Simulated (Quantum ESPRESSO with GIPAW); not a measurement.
# LiCaAlF₆: ¹⁹F shift tensor and powder pattern

LiCaAlF₆ in the trigonal space group P3̄1c. The magnetic shielding tensors come from a GIPAW calculation (PBEsol, Quantum ESPRESSO), after the atoms had been relaxed in the given cell. The plot shows what the F site would give in a powder that doesn't spin, from the shielding tensor alone; couplings to other nuclei are left out, and 1.9 ppm of broadening is added. No reference line is used, so all values count from the isotropic shift.

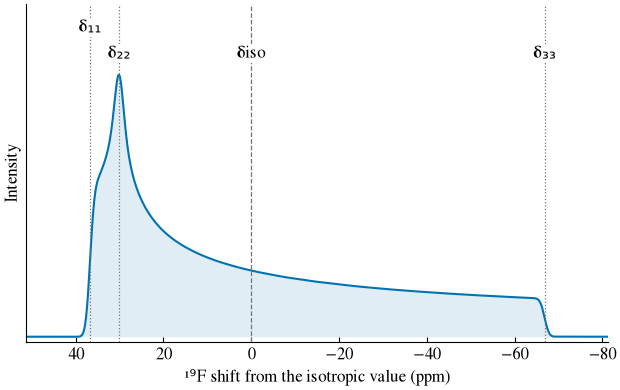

Each F atom has one Al, one Li and one Ca at 1.82 to 2.27 Å. The pattern's two ends give δ₁₁ = 36.7 ppm and δ₃₃ = −66.8 ppm, its peak δ₂₂ = 30.1 ppm. The span is 103.5 ppm. Fast spinning at the magic angle would gather all this into one line at zero, the mean of the three.

Measured cost of this study's runs, whether or not they are used above (PBEsol, LiCaAlF6, 18 atoms, k-mesh 3×3×2, cutoff 55 Ry), all on 4 MPI ranks of Arm Neoverse V1, shared host:

| program | run | wall time |
| --- | --- | --- |
| Quantum ESPRESSO | SCF | 85 s |
| Quantum ESPRESSO's gipaw.x | NMR shieldings | 14 min |

Each time is that of one step. Some steps read the files of earlier runs, which need not all be listed here.

[This study's Quantum ESPRESSO runs used a patched development version (8.0dev).]
